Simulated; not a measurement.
**CH6ClGeN: Born-Oppenheimer dynamics**

Aim: follow CH6ClGeN for 30 steps with a Nosé-Hoover thermostat (500 K) and see how far bonds stretch and how energy moves between motion and potential.

The runs use an electronic-structure code, Gaussian basis; BLYP/6-31G* with D4 dispersion.

### Step 1. The relaxed structure

An earlier PBE0-D4 in a triple-zeta def2 set relaxation fixed the geometry.

SMILES `[CH3][GeH]([NH2])[Cl]`, 10 atoms, charge 0, spin multiplicity 1.

Atoms are counted from 1 here; the program's logs count them from 0.

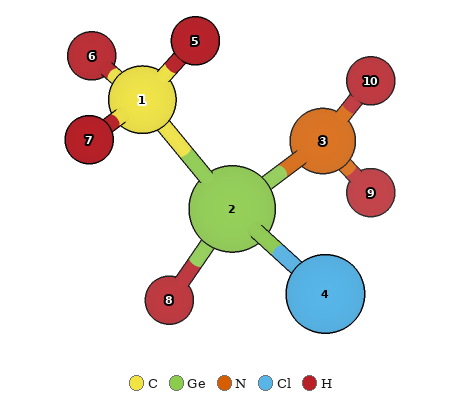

The geometry (carbon yellow, germanium green, nitrogen orange, chlorine blue, hydrogen red); atoms are numbered from 1 in the order of the file.

Coordinates:

```mol
CH6ClGeN
  3D, bonds by distance, orders not assigned

 10  9  0  0  0  0  0  0  0  0999 V2000
   -0.7370    1.2505   -0.2886 C   0  0
   -0.0613   -0.5609   -0.3484 Ge  0  0
    1.5073   -0.6600    0.5738 N   0  0
   -1.6077   -1.8232    0.5405 Cl  0  0
   -0.8998    1.5474    0.7482 H   0  0
   -0.0175    1.9295   -0.7479 H   0  0
   -1.6856    1.3112   -0.8217 H   0  0
    0.1785   -1.1435   -1.7466 H   0  0
    1.9483   -1.5691    0.5641 H   0  0
    1.4578   -0.3334    1.5292 H   0  0
  1  2  8  0
  2  3  8  0
  2  4  8  0
  1  5  8  0
  1  6  8  0
  1  7  8  0
  2  8  8  0
  3  9  8  0
  3 10  8  0
M  END
```

### Step 2. The run

Contents of in.yaml:

```yaml
crystal:
  periodic: [false, false, false]
  atoms:
    - {symbol: C, position_ang: [-0.737010, 1.250482, -0.288553]}
    - {symbol: Ge, position_ang: [-0.061296, -0.560874, -0.348392]}
    - {symbol: N, position_ang: [1.507287, -0.659983, 0.573847]}
    - {symbol: Cl, position_ang: [-1.607669, -1.823162, 0.540475]}
    - {symbol: H, position_ang: [-0.899771, 1.547430, 0.748228]}
    - {symbol: H, position_ang: [-0.017523, 1.929536, -0.747941]}
    - {symbol: H, position_ang: [-1.685582, 1.311178, -0.821685]}
    - {symbol: H, position_ang: [0.178522, -1.143543, -1.746555]}
    - {symbol: H, position_ang: [1.948346, -1.569103, 0.564140]}
    - {symbol: H, position_ang: [1.457796, -0.333362, 1.529237]}
basis:
  gaussian: {orbitals: "6-31G*"}
hamiltonian: {xc: {name: BLYP}, dispersion: d4}
md: {timestep: 2 fs, n_steps: 30, ensemble: nvt_nose_hoover, temperature: 500, initial_velocities: maxwell_boltzmann, seed: 660}
```

Run with:

```
$ dft run in.yaml --threads 4 --pin off --events-out ev --progress --plain --max-ram 10444MiB
```

Output:

```text
Functional definition: BLYP
  name "BLYP"
  cite "Becke, Phys. Rev. A 38, 3098 (1988) doi:10.1103/PhysRevA.38.3098"
  cite "Lee, Yang & Parr, Phys. Rev. B 37, 785 (1988) doi:10.1103/PhysRevB.37.785"
  parameter beta = 0.0042
  parameter a = 0.04918
  parameter b = 0.132
  parameter c = 0.2533
  parameter d = 0.349
  exchange = b88_x(beta = beta)
  correlation = lyp_c(a = a, b = b, c = c, d = d)
1205 factors; their error is unknown
mean field evaluation 1: about -71645.2935 eV, gradient 8.3e1 eV
mean field evaluation 2: about -71596.1919 eV, gradient 1.5e2 eV
mean field evaluation 4: about -71658.8788 eV, gradient 1.3e1 eV
mean field evaluation 8: about -71659.2480 eV, gradient 2.5e-1 eV
mean field evaluation 16: about -71659.2070 eV, gradient 3.1e-4 eV
mean field -71659.20696163 eV, -2633.4272834850 hartree, gradient 2.1e-5 eV, S^2 0.000000; 0 other end points of the search recorded, 0 dependent functions left out
the calculation of the forces begins
reference -71659.20728164 eV, -2633.4272952451 hartree; 34, 34 occupied and 62, 62 virtual orbitals, 1205 factors
md step     0: t =     0.00 fs  T =   500.0 K  F+E_penalty+E_count = -71659.66067040 eV  E_kin = 0.517040 eV  conserved = -71659.14363041 eV  (29 SCF iters)
these checks for a lower state are left out or cut short: starts, cluster_reference, orbital_swaps, neighbouring_geometries, increment
1205 factors; their error is unknown
mean field -71659.10012836 eV, -2633.4233574345 hartree, gradient 9.3e-6 eV, S^2 0.000000; 0 other end points of the search recorded, 0 dependent functions left out
the calculation of the forces begins
reference -71659.10045006 eV, -2633.4233692567 hartree; 34, 34 occupied and 62, 62 virtual orbitals, 1205 factors
md step     1: t =     2.00 fs  T =   417.0 K  F+E_penalty+E_count = -71659.55478009 eV  E_kin = 0.431170 eV  conserved = -71659.12361700 eV  (29 SCF iters, 7 dispersion substeps)
these checks for a lower state are left out or cut short: starts, cluster_reference, orbital_swaps, neighbouring_geometries, increment
1205 factors; their error is unknown
mean field evaluation 32: about -71659.0026 eV, gradient 1.0e-5 eV
mean field -71659.00262998 eV, -2633.4197744353 hartree, gradient 1.0e-5 eV, S^2 0.000000; 0 other end points of the search recorded, 0 dependent functions left out
the calculation of the forces begins
reference -71659.00295163 eV, -2633.4197862557 hartree; 34, 34 occupied and 62, 62 virtual orbitals, 1205 factors
md step     2: t =     4.00 fs  T =   327.5 K  F+E_penalty+E_count = -71659.45748117 eV  E_kin = 0.338626 eV  conserved = -71659.11891820 eV  (30 SCF iters, 7 dispersion substeps)
[... from here on, the SCF cycles and remarks between the steps are left out ...]
md step     3: t =     6.00 fs  T =   303.1 K  F+E_penalty+E_count = -71659.44771863 eV  E_kin = 0.313445 eV  conserved = -71659.13447041 eV  (30 SCF iters, 7 dispersion substeps)
md step     4: t =     8.00 fs  T =   233.0 K  F+E_penalty+E_count = -71659.35395727 eV  E_kin = 0.240949 eV  conserved = -71659.11340634 eV  (30 SCF iters, 7 dispersion substeps)
md step     5: t =    10.00 fs  T =   260.9 K  F+E_penalty+E_count = -71659.40086995 eV  E_kin = 0.269793 eV  conserved = -71659.13176969 eV  (31 SCF iters, 7 dispersion substeps)
md step     6: t =    12.00 fs  T =   276.9 K  F+E_penalty+E_count = -71659.41527364 eV  E_kin = 0.286366 eV  conserved = -71659.13002839 eV  (31 SCF iters, 7 dispersion substeps)
md step     7: t =    14.00 fs  T =   250.3 K  F+E_penalty+E_count = -71659.37301112 eV  E_kin = 0.258790 eV  conserved = -71659.11586002 eV  (30 SCF iters, 7 dispersion substeps)
md step     8: t =    16.00 fs  T =   323.9 K  F+E_penalty+E_count = -71659.46444324 eV  E_kin = 0.334971 eV  conserved = -71659.13179415 eV  (30 SCF iters, 7 dispersion substeps)
md step     9: t =    18.00 fs  T =   357.5 K  F+E_penalty+E_count = -71659.49104579 eV  E_kin = 0.369675 eV  conserved = -71659.12460574 eV  (30 SCF iters, 7 dispersion substeps)
md step    10: t =    20.00 fs  T =   398.5 K  F+E_penalty+E_count = -71659.53625536 eV  E_kin = 0.412061 eV  conserved = -71659.12853467 eV  (30 SCF iters, 7 dispersion substeps)
md step    11: t =    22.00 fs  T =   406.7 K  F+E_penalty+E_count = -71659.54994025 eV  E_kin = 0.420554 eV  conserved = -71659.13497681 eV  (30 SCF iters, 7 dispersion substeps)
md step    12: t =    24.00 fs  T =   318.3 K  F+E_penalty+E_count = -71659.44040800 eV  E_kin = 0.329161 eV  conserved = -71659.11802985 eV  (31 SCF iters, 7 dispersion substeps)
md step    13: t =    26.00 fs  T =   306.4 K  F+E_penalty+E_count = -71659.43567003 eV  E_kin = 0.316801 eV  conserved = -71659.12677459 eV  (31 SCF iters, 7 dispersion substeps)
md step    14: t =    28.00 fs  T =   296.3 K  F+E_penalty+E_count = -71659.42541400 eV  E_kin = 0.306434 eV  conserved = -71659.12807033 eV  (31 SCF iters, 7 dispersion substeps)
md step    15: t =    30.00 fs  T =   291.1 K  F+E_penalty+E_count = -71659.41176966 eV  E_kin = 0.301002 eV  conserved = -71659.12111835 eV  (31 SCF iters, 7 dispersion substeps)
md step    16: t =    32.00 fs  T =   313.4 K  F+E_penalty+E_count = -71659.44416187 eV  E_kin = 0.324067 eV  conserved = -71659.13185410 eV  (31 SCF iters, 7 dispersion substeps)
md step    17: t =    34.00 fs  T =   269.2 K  F+E_penalty+E_count = -71659.38966609 eV  E_kin = 0.278397 eV  conserved = -71659.12448486 eV  (31 SCF iters, 7 dispersion substeps)
md step    18: t =    36.00 fs  T =   228.7 K  F+E_penalty+E_count = -71659.34582383 eV  E_kin = 0.236493 eV  conserved = -71659.12389483 eV  (30 SCF iters, 7 dispersion substeps)
md step    19: t =    38.00 fs  T =   198.9 K  F+E_penalty+E_count = -71659.31802341 eV  E_kin = 0.205689 eV  conserved = -71659.12815898 eV  (30 SCF iters, 7 dispersion substeps)
md step    20: t =    40.00 fs  T =   167.8 K  F+E_penalty+E_count = -71659.27590210 eV  E_kin = 0.173502 eV  conserved = -71659.11940409 eV  (31 SCF iters, 7 dispersion substeps)
md step    21: t =    42.00 fs  T =   175.9 K  F+E_penalty+E_count = -71659.28831432 eV  E_kin = 0.181919 eV  conserved = -71659.12460896 eV  (31 SCF iters, 7 dispersion substeps)
md step    22: t =    44.00 fs  T =   190.7 K  F+E_penalty+E_count = -71659.30773181 eV  E_kin = 0.197188 eV  conserved = -71659.13015454 eV  (31 SCF iters, 7 dispersion substeps)
md step    23: t =    46.00 fs  T =   185.8 K  F+E_penalty+E_count = -71659.28824780 eV  E_kin = 0.192177 eV  conserved = -71659.11722469 eV  (30 SCF iters, 7 dispersion substeps)
md step    24: t =    48.00 fs  T =   239.6 K  F+E_penalty+E_count = -71659.35429241 eV  E_kin = 0.247760 eV  conserved = -71659.12955387 eV  (30 SCF iters, 7 dispersion substeps)
md step    25: t =    50.00 fs  T =   282.3 K  F+E_penalty+E_count = -71659.38829428 eV  E_kin = 0.291966 eV  conserved = -71659.12176917 eV  (31 SCF iters, 7 dispersion substeps)
md step    26: t =    52.00 fs  T =   332.1 K  F+E_penalty+E_count = -71659.44013920 eV  E_kin = 0.343457 eV  conserved = -71659.12510342 eV  (30 SCF iters, 7 dispersion substeps)
md step    27: t =    54.00 fs  T =   379.6 K  F+E_penalty+E_count = -71659.49800062 eV  E_kin = 0.392531 eV  conserved = -71659.13746682 eV  (30 SCF iters, 7 dispersion substeps)
md step    28: t =    56.00 fs  T =   331.0 K  F+E_penalty+E_count = -71659.42602732 eV  E_kin = 0.342239 eV  conserved = -71659.11945672 eV  (30 SCF iters, 7 dispersion substeps)
md step    29: t =    58.00 fs  T =   297.0 K  F+E_penalty+E_count = -71659.39497240 eV  E_kin = 0.307085 eV  conserved = -71659.12691031 eV  (30 SCF iters, 7 dispersion substeps)
these checks for a lower state are left out or cut short: starts, cluster_reference, orbital_swaps, neighbouring_geometries, increment
1205 factors; their error is unknown
mean field -71658.91636206 eV, -2633.4166041478 hartree, gradient 1.1e-5 eV, S^2 0.000000; 0 other end points of the search recorded, 0 dependent functions left out
the calculation of the forces begins
reference -71658.91668513 eV, -2633.4166160203 hartree; 34, 34 occupied and 62, 62 virtual orbitals, 1205 factors
1205 factors; their error is unknown
mean field evaluation 256: about -71658.6066 eV, gradient 1.2e1 eV
mean field -71658.91636206 eV, -2633.4166041478 hartree, gradient 1.6e-5 eV, S^2 0.000000; 1 other end points of the search recorded, 0 dependent functions left out
the calculation of the forces begins
reference -71658.91668513 eV, -2633.4166160203 hartree; 34, 34 occupied and 62, 62 virtual orbitals, 1205 factors
md step    30: t =    60.00 fs  T =   270.1 K  F+E_penalty+E_count = -71659.36089577 eV  E_kin = 0.279261 eV  conserved = -71659.12380293 eV  (29 SCF iters, 7 dispersion substeps)
Total energy: -71659.36121884 eV, -2633.4329523328 hartree
Atom 0 at    -0.617777     1.362486    -0.347116 Å, force    -1.029772    -0.206205     1.069809 eV/Å
Atom 1 at    -0.077043    -0.510042    -0.374772 Å, force    -1.063192    -1.180414    -0.810271 eV/Å
Atom 2 at     1.439946    -0.760036     0.585685 Å, force     0.688647     0.486812     0.271662 eV/Å
Atom 3 at    -1.585660    -1.944757     0.618403 Å, force     0.091302     0.458537    -0.329794 eV/Å
Atom 4 at    -1.548825     1.539665     0.253543 Å, force     0.802823    -0.085885    -0.035231 eV/Å
Atom 5 at     0.220580     1.968913    -0.043820 Å, force     0.445127     0.489170     0.610419 eV/Å
Atom 6 at    -0.853982     1.669998    -1.337060 Å, force    -0.280207     0.155520    -1.387460 eV/Å
Atom 7 at    -0.012233    -0.990639    -1.873297 Å, force     0.109477    -0.125457     0.336788 eV/Å
Atom 8 at     1.720169    -1.721018     0.878455 Å, force    -0.429998     0.939819     0.087138 eV/Å
Atom 9 at     1.331676    -0.055361     1.341048 Å, force     0.665792    -0.931896     0.186940 eV/Å
Dipole moment:     0.356237     0.509003    -0.007770 e Å
```

Run time: 37 s. Hardware: 4 threads of Arm Neoverse V1, shared host.

### Step 3. Frames and traces

Every 2 steps, with energies from the start:

```csv
time (fs),T (K),potential (meV),conserved (meV),C1–Ge2 (Å)
0.0,500,0.0,0.00,1.934
4.0,327,203.2,24.71,1.907
8.0,233,306.7,30.22,1.900
12.0,277,245.4,13.60,1.903
16.0,324,196.2,11.84,1.919
20.0,398,124.4,15.10,1.948
24.0,318,220.3,25.60,1.974
28.0,296,235.3,15.56,2.010
32.0,313,216.5,11.78,2.040
36.0,229,314.8,19.74,2.058
40.0,168,384.8,24.23,2.073
44.0,191,352.9,13.47,2.067
48.0,240,306.4,14.08,2.051
52.0,332,220.5,18.53,2.024
56.0,331,234.6,24.17,1.981
60.0,270,299.8,19.83,1.949
```

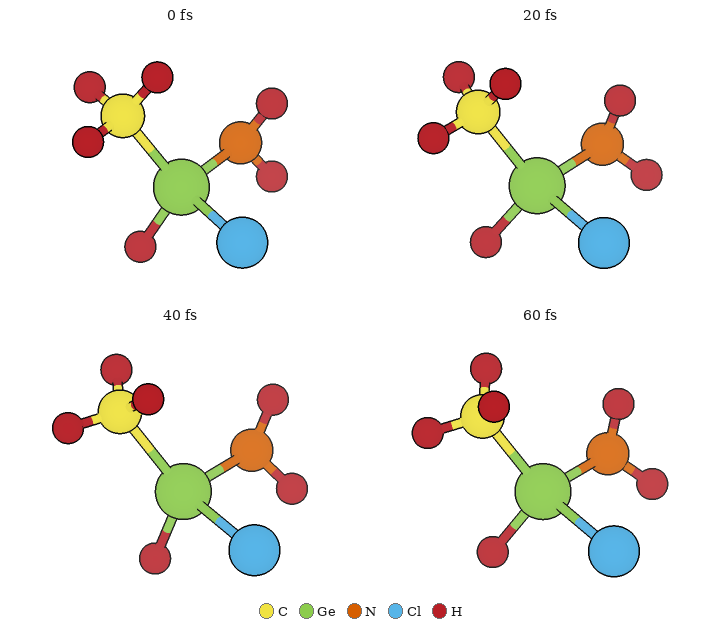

Four frames; sticks are those of the first frame.

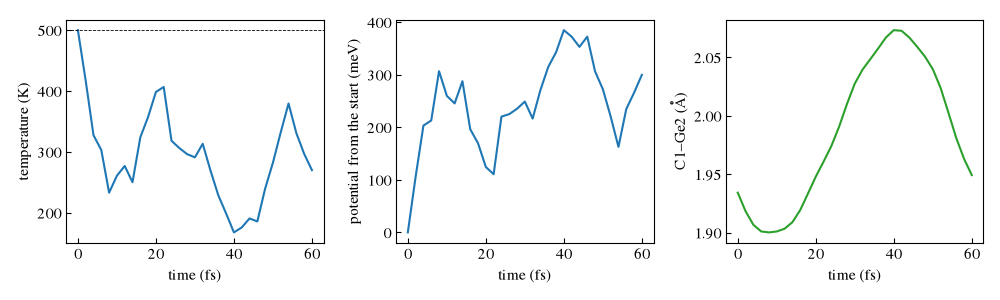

Temperature (the set value dashed), potential energy and the bond that swings most.

Positions (Å) and forces (eV/Å) at 60.0 fs:

```xyz
10

C    -0.618    1.362   -0.347   -1.030   -0.206    1.070
Ge   -0.077   -0.510   -0.375   -1.063   -1.180   -0.810
N     1.440   -0.760    0.586    0.689    0.487    0.272
Cl   -1.586   -1.945    0.618    0.091    0.459   -0.330
H    -1.549    1.540    0.254    0.803   -0.086   -0.035
H     0.221    1.969   -0.044    0.445    0.489    0.610
H    -0.854    1.670   -1.337   -0.280    0.156   -1.387
H    -0.012   -0.991   -1.873    0.109   -0.125    0.337
H     1.720   -1.721    0.878   -0.430    0.940    0.087
H     1.332   -0.055    1.341    0.666   -0.932    0.187
```

### Step 4. Results

| quantity | value |
| --- | --- |
| length | 30 steps of 2.0 fs |
| temperature, first and last frame | 500, 270 K |
| temperature, second half | mean 260 K, from 168 to 380 K |
| swing of the potential | 385 meV |
| largest change of the conserved energy | 30.22 meV |
| range of C1–Ge2 | 1.900 to 2.073 Å |

What this shows: From 500 K at the start the temperature swings between 168 and 500 K: with 10 atoms it has no steady value yet; starting near a minimum, about half of the kinetic energy flows into the potential. The conserved energy moves by 30.22 meV, 7.9 % of the potential's swing. C1–Ge2 swings most, by 0.17 Å; no bond breaks. A run of 60 fs gives no averages.
